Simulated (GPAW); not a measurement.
**How TiS2 absorbs and reflects light**

Aim: the dielectric function of TiS2, and the optical constants that follow from it. The cell comes from an older database entry, whose edges can differ from later determinations, mostly by under a per cent.

Method: DFT, PBE, plane-wave PAW (GPAW data sets), scalar-relativistic, RPA, optical limit, in GPAW 26.7.0.

The database entry behind the starting cell is an old determination (1949), so it need not match the best structure at ambient conditions.

## 1. Set-up

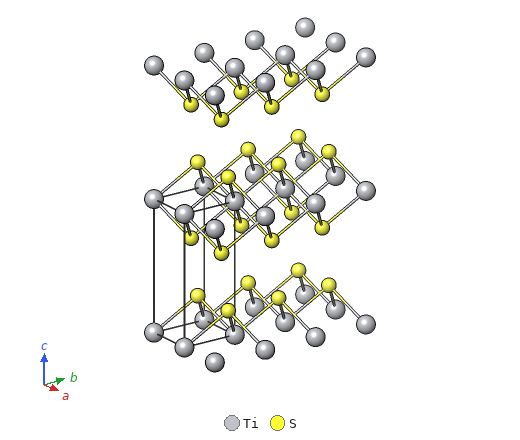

The cell as given, slightly off an axis (titanium light grey, sulfur yellow). 2×3×2 cells are drawn. Bonds to atoms that aren't drawn are left out. Some periodic images of atoms are drawn too.

Structure file:

```
Ti S
1.0
     3.41200    0.00000    0.00000
    -1.70600    2.95488    0.00000
     0.00000    0.00000    5.69500
Ti S
1 2
Direct
  0.00000 0.00000 0.00000
  0.66667 0.33333 0.75000
  0.33333 0.66667 0.25000
```

## 2. Bands for the response

The response needs many more empty bands than the density does.

This step: DFT, PBE, plane-wave PAW (GPAW data sets), scalar-relativistic, bands at fixed density (GPAW 26.7.0).

The input, nscf.py:

```python
from ase.dft.bandgap import bandgap
from gpaw import GPAW, FermiDirac

calc = GPAW('gs.gpw').fixed_density(kpts={'size': (12, 12, 6), 'gamma': True}, nbands=61, convergence={'bands': 55},
                                    occupations=FermiDirac(0.05), txt='nscf.txt')
print('gap (eV)', bandgap(calc, output=None)[0])
print('direct gap (eV)', bandgap(calc, direct=True, output=None)[0])
print('top band over the Fermi level (eV)', min(calc.get_eigenvalues(kpt=k)[54] for k in range(len(calc.get_ibz_k_points()))) - calc.get_fermi_level())
calc.write('full.gpw', mode='all')
```

Command:

```
$ OMP_NUM_THREADS=1 python nscf.py
```

Numbers of over 12 decimals in the logs are rounded to 6 here.

Log:

```text
Diagonalizing LCAO Hamiltonian
Converting LCAO to pw mode
convergence criteria:
- Maximum integral of absolute [eigenst]ate change: 4e-08 eV^2 / valence electron
maximum number of iterations: 150

SCF iterations
|iter     |      energy | eigst |  dens |
|iter:   1||             | +3.72 |       |
|iter:   2||             | +2.48 |       |
|iter:   3||             | +1.30 |       |
|iter:   4||             | -0.04 |       |
|iter:   5||             | -0.99 |       |
|iter:   6||             | -2.10 |       |
|iter:   7||             | -2.96 |       |
|iter:   8||             | -4.02 |       |
|iter:   9||             | -4.86 |       |
|iter:  10||             | -5.88 |       |
|iter:  11||             | -6.67 |       |
|iter:  12||             | -7.21 |       |
|iter:  13||             | -7.71c|       |
SCF steps: 13
  __  _  _
 | _ |_)|_||  |
 |__||  | ||/\| - 26.7.0

Versions:
  Python: 3.12.14
  ASE:    3.29.0
  Numpy:  2.5.5
  Scipy:  1.18.1
  Libxc:  7.0.0

Input parameters:
  mode=PW(ecut=500.0),
  convergence={'bands': 55},
  gpts=array([18, 18, 30]),
  kpts=MonkhorstPack(size=(12, 12, 6), gamma=True),
  maxiter=150,
  nbands=61,
  occupations=Occupations(name='fermi-dirac', width=0.05, fixmagmom=False),
  parallel={},
  xc=XC(name='PBE')

--- standard output ---
gap (eV) 0.0
direct gap (eV) 0.0
top band over the Fermi level (eV) 36.054541
```

Elapsed: 3.6 min, on 1 thread of Arm Neoverse V1, shared host; peak memory 0.32 GiB.

## 3. Dielectric function, RPA

Transitions between filled and empty bands, summed over the zone, give the optical response, so mesh, band count and broadening shape it.

The induced potential is part of this response.

This step: DFT, PBE, plane-wave PAW (GPAW data sets), scalar-relativistic, RPA, optical limit (GPAW 26.7.0).

The input, df.py:

```python
from gpaw.response.df import DielectricFunction

df = DielectricFunction('full.gpw', frequencies={'type': 'nonlinear', 'domega0': 0.03, 'omega2': 8},
                        ecut=50,
                        eta=0.15,
                        nbands=55,
                        rate=0.05,
                        txt='df.txt')
for direction in ['x', 'z']:
    df.get_dielectric_function(xc='RPA', direction=direction, filename=f'df_{direction}.csv')
```

Command:

```
$ OMP_NUM_THREADS=1 python df.py
```

Log:

```text
Using integrator: PointIntegrator
NonLinearFrequencyDescriptor(from 0.000 to 98.221 eV, 539 points)
Nonperiodic BCs:  [False False False]
Using integrator: PointIntegrator
NonLinearFrequencyDescriptor(from 0.000 to 98.221 eV, 539 points)
Nonperiodic BCs:  [False False False]
Using integrator: PointIntegrator

Calculating chi0 body with:
    Ground state adapter containing:
    Number of spins: 1
    Number of kpoints: 864
    Number of irreducible kpoints: 100
    Number of completely occupied states: 9
    Number of partially occupied states: 14

    Linear response parametrization:
    q_c: [0.0, 0.0, 0.0]
    Number of frequency points: 539
    Planewave cutoff: 50.0
    Number of bands: 55
    Number of planewaves: 37
    Broadening (eta): 0.15

Integrating chi0 body.

Symmetries of q_c:
    Direct symmetries (Uq -> q): 12
    Indirect symmetries (TUq -> q): 0
In total 12 allowed symmetries.

100 groups of equivalent kpoints. 88.425926% reduction.

Integral kind: spectral function

Calculating chi0 optical extensions with:
    Ground state adapter containing:
    Number of spins: 1
    Number of kpoints: 864
    Number of irreducible kpoints: 100
    Number of completely occupied states: 9
    Number of partially occupied states: 14

    Linear response parametrization:
    Number of frequency points: 539
    Planewave cutoff: 50.0
    Number of bands: 55
    Number of planewaves: 37
    Broadening (eta): 0.15
Integrating chi0 head and wings.

Symmetries of q_c:
    Direct symmetries (Uq -> q): 12
    Indirect symmetries (TUq -> q): 0
In total 12 allowed symmetries.

100 groups of equivalent kpoints. 88.425926% reduction.

Integral kind: spectral function wings

Calculating drude chi0 with:
    Number of frequency points:539
    Plasma frequency decay rate: 0.05 eV

    Ground state adapter containing:
    Number of spins: 1
    Number of kpoints: 864
    Number of irreducible kpoints: 100
    Number of completely occupied states: 9
    Number of partially occupied states: 14

Symmetries of q_c:
    Direct symmetries (Uq -> q): 12
    Indirect symmetries (TUq -> q): 0
In total 12 allowed symmetries.

100 groups of equivalent kpoints. 88.425926% reduction.

Integral kind: intraband
Plasma frequency:
[[0.62+0.j 0.  +0.j 0.  +0.j]
 [0.  +0.j 0.62+0.j 0.  +0.j]
 [0.  +0.j 0.  +0.j 0.59+0.j]]
```

It took 36 s on 1 thread; peak memory 0.27 GiB.

Some rows of df_x.csv (energy; Re and Im without local fields; Re and Im with them):

```text
0.000000, 178.062558, 0.000000, 176.901731, 0.000000
0.429336, 25.493530, 9.480573, 24.268691, 9.125196
0.878195, 23.663273, 10.881856, 22.475170, 10.353200
1.347938, 17.403040, 18.070182, 16.732856, 16.774646
1.840057, 1.522063, 17.851144, 1.906151, 17.468119
2.356191, 2.017420, 9.327291, 1.832285, 9.459098
2.898142, 5.799839, 7.119718, 5.224256, 6.976456
3.467895, 5.278582, 9.232868, 4.566133, 8.711796
4.067647, 3.153929, 9.906875, 2.949385, 9.096590
4.699832, -1.222901, 9.625293, -0.831935, 9.267956
5.367152, -1.824309, 5.962771, -1.785875, 5.989257
6.072622, -1.514453, 4.446518, -1.734608, 4.470341
6.819608, -0.755726, 2.168365, -1.051001, 2.121674
7.611886, 1.284589, 1.723583, 0.813773, 1.701442
8.453705, 2.516319, 2.615409, 1.701403, 2.397786
9.349861, 2.062736, 4.531616, 1.249147, 3.671161
10.305790, -0.574763, 4.395957, -0.744952, 3.420703
11.327680, -0.598783, 4.142202, -0.316134, 2.561492
12.422601, -1.158800, 2.973222, -0.244395, 2.029368
13.598673, -1.318313, 2.418784, -0.081293, 1.896559
```

The Im ε has structure finer than the step of the table below, so its rows give means over 1 eV, whole bins alone (the curve runs from 0.305 to 14.0 eV). Peaks (eV: height): E ∥ x 0.6: 11.5, 1.6: 21.6, 4.2: 9.92, 10.0: 4.08; E ∥ z 1.1: 5.49, 5.5: 4.01, 7.0: 3.55, 9.2: 5.79.

Sum at mesh points, not converged in k. Im ε against photon energy; means over each step:

```tsv
photon energy (eV)	E ∥ x	E ∥ z
1	13.4	3.96
2	14.4	3.81
3	7.51	2.60
4	9.38	3.48
5	7.65	3.59
6	4.47	3.52
7	2.00	3.17
8	2.05	3.31
9	3.30	5.52
10	3.71	4.54
11	2.53	2.99
12	2.15	2.54
13	1.86	2.23
```

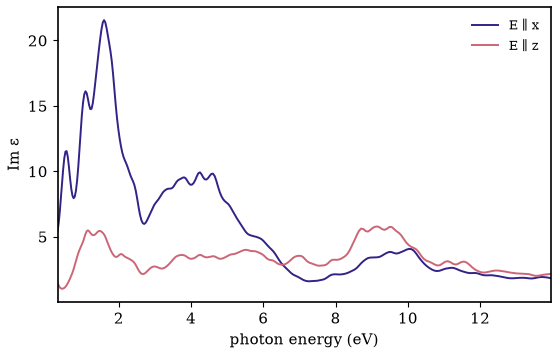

Im ε, plotted against photon energy.

Values under 1 per cm are given as 1; sum at mesh points, not converged in k. Absorption coefficient against photon energy:

```tsv
photon energy (eV)	E ∥ x (1/cm)	E ∥ z (1/cm)
1.01	1.6e5	76332
1.99	5.0e5	1.5e5
3.02	4.3e5	1.8e5
3.98	7.3e5	3.0e5
4.98	1.1e6	4.1e5
6.02	1.1e6	5.8e5
6.99	8.2e5	6.5e5
8.03	6.5e5	6.5e5
9.02	9.8e5	1.3e6
10.03	1.4e6	1.6e6
11.03	1.3e6	1.4e6
12.02	1.3e6	1.4e6
13.00	1.3e6	1.4e6
```

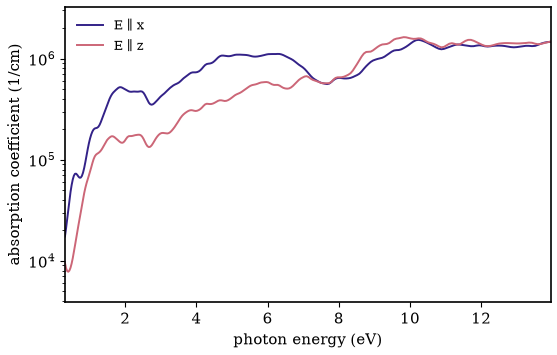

Absorption coefficient, plotted against photon energy.

The reflectivity at normal incidence has structure finer than the step of the table below, so its rows give means over 1 eV, whole bins alone (the curve runs from 0.305 to 14.0 eV). Peaks (eV: height): E ∥ x 1.6: 50.3, 4.7: 42.9, 10.3: 31.4; E ∥ z 1.1: 28.8, 3.6: 20.2, 7.0: 18.1, 9.9: 32.6, 11.7: 27.7.

Sum at mesh points, not converged in k. Reflectivity at normal incidence against photon energy; means over each step:

```tsv
photon energy (eV)	E ∥ x (%)	E ∥ z (%)
1	45.2	27.2
2	44.5	20.3
3	31.1	17.5
4	36.7	19.3
5	41.8	19.0
6	39.9	18.0
7	27.8	16.5
8	11.7	17.5
9	18.2	26.7
10	27.0	31.5
11	25.0	24.8
12	23.8	24.2
13	21.6	22.1
```

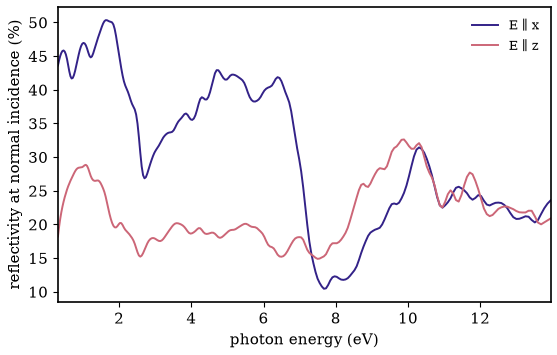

Reflectivity at normal incidence against photon energy.

The Im ε, E ∥ x has structure finer than the step of the table below, so its rows give means over 1 eV, whole bins alone (the curve runs from 0.305 to 14.0 eV). Peaks (eV: height): without local fields 0.6: 12.0, 1.6: 22.7, 4.2: 10.7, 10.0: 5.35; with local fields 0.6: 11.5, 1.6: 21.6, 4.2: 9.92, 10.0: 4.08.

Sum at mesh points, not converged in k. Table of Im ε, E ∥ x by photon energy; means over each step:

```tsv
photon energy (eV)	without local fields	with local fields
1	14.2	13.4
2	14.7	14.4
3	7.70	7.51
4	10.1	9.38
5	7.83	7.65
6	4.45	4.47
7	2.02	2.00
8	2.13	2.05
9	3.89	3.30
10	4.77	3.71
11	3.88	2.53
12	3.35	2.15
13	2.60	1.86
```

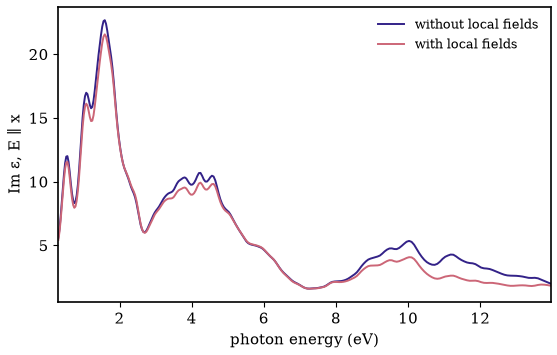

Im ε, E ∥ x against photon energy.

Sum at mesh points, not converged in k. Loss function −Im 1/ε at q → 0 against energy loss; read off at these points:

```tsv
energy loss (eV)	E ∥ x	E ∥ z
0.50	0.0177	0.0152
1.00	0.0226	0.0439
1.50	0.0340	0.0876
2.00	0.0768	0.101
2.50	0.120	0.119
2.62	0.137	0.0949
3.00	0.0888	0.0896
3.50	0.0895	0.0871
4.00	0.101	0.112
4.50	0.103	0.123
5.00	0.128	0.124
5.50	0.168	0.145
6.00	0.190	0.184
6.50	0.251	0.174
7.00	0.478	0.173
7.27	0.623	0.192
7.50	0.538	0.176
8.00	0.361	0.147
8.50	0.269	0.120
9.00	0.249	0.150
9.50	0.246	0.169
10.00	0.246	0.223
10.50	0.335	0.305
11.00	0.395	0.329
11.50	0.414	0.324
12.00	0.458	0.426
12.50	0.493	0.413
13.00	0.540	0.453
13.43	0.549	0.478
13.50	0.543	0.491
13.60	0.526	0.495
```

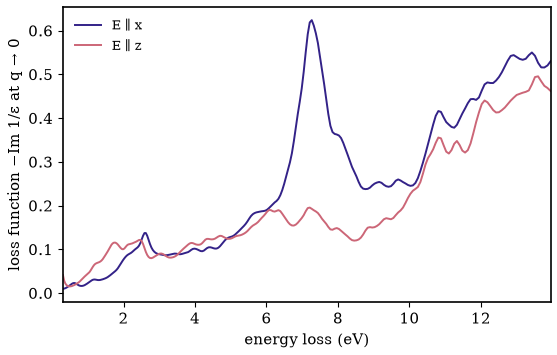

Loss function −Im 1/ε at q → 0 against energy loss.

Optical constants at common wavelengths, from n + ik = √ε:

```tsv
wavelength (nm)	n x	k x	R (%) x	1/α x	n z	k z	R (%) z	1/α z
633	2.72	2.547	46.5	20 nm	2.31	0.757	19.8	67 nm
532	2.41	1.998	38.3	21 nm	2.17	0.746	18.2	57 nm
450	2.43	1.261	27.2	28 nm	2.26	0.506	16.9	71 nm
405	2.71	1.426	31.4	23 nm	2.26	0.594	17.7	54 nm
365	2.69	1.614	33.7	18 nm	2.36	0.620	19.2	47 nm
308	2.48	1.810	35.5	14 nm	2.21	0.750	18.7	33 nm
248	1.79	2.116	41.6	9.3 nm	2.16	0.816	18.9	24 nm
```

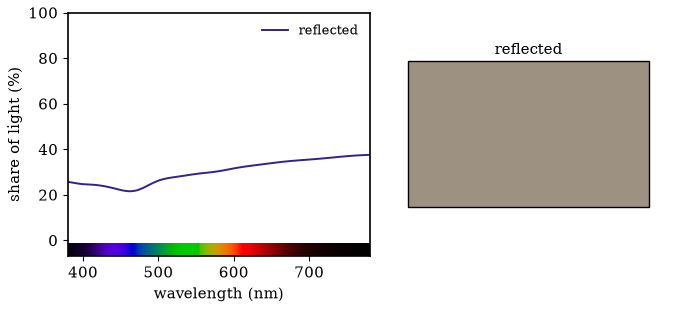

Light reflected across the visible range, with the colour that it makes of daylight (sRGB).

A polished face would reflect 29 % of daylight and look faintly yellow (CIE x = 0.342, y = 0.356 under D65).

## 4. Summary of results

**Reading.** At this level (PBE, RPA) TiS2 is a metal. The mesh is too coarse to trust the carriers' weight, the reflectivity or the colour to better than tens of per cent. A polished face would reflect 29 % of daylight and look faintly yellow (CIE x = 0.342, y = 0.356 under D65). The carriers' damping of 0.05 eV is typed, not computed; it shapes the response at the lowest energies. The run has no spin polarisation; magnetic order or correlation, untested here, could change the spectrum. In this version of GPAW the matrix elements of the optical limit are incomplete, which can lower ε − 1 by up to a tenth where first-row anions or d states rule, and shift it by more in d metals. GPAW's carrier term has the form −ωp²/(ω + i·rate)², which damps like twice the rate and fails at low energy, so the curves leave the lowest energies out. The sum runs over mesh points 0.18 Å⁻¹ apart with no interpolation, so peaks are partly noise of the mesh, and the Drude plasma energy, a sum over the Fermi surface, isn't converged.

[Machine, clock and banner lines and Python warnings are left out of the logs.]

[Logs are printed without paths, hosts, clocks, repeated set-up lines and the standing remarks that a program may print on its own settings, such as how far it seeks lower states.]

[Hosts, paths, dates, database ids (printed as entryN), source tags and the programs' standing remarks are cut or masked in the printed files.]
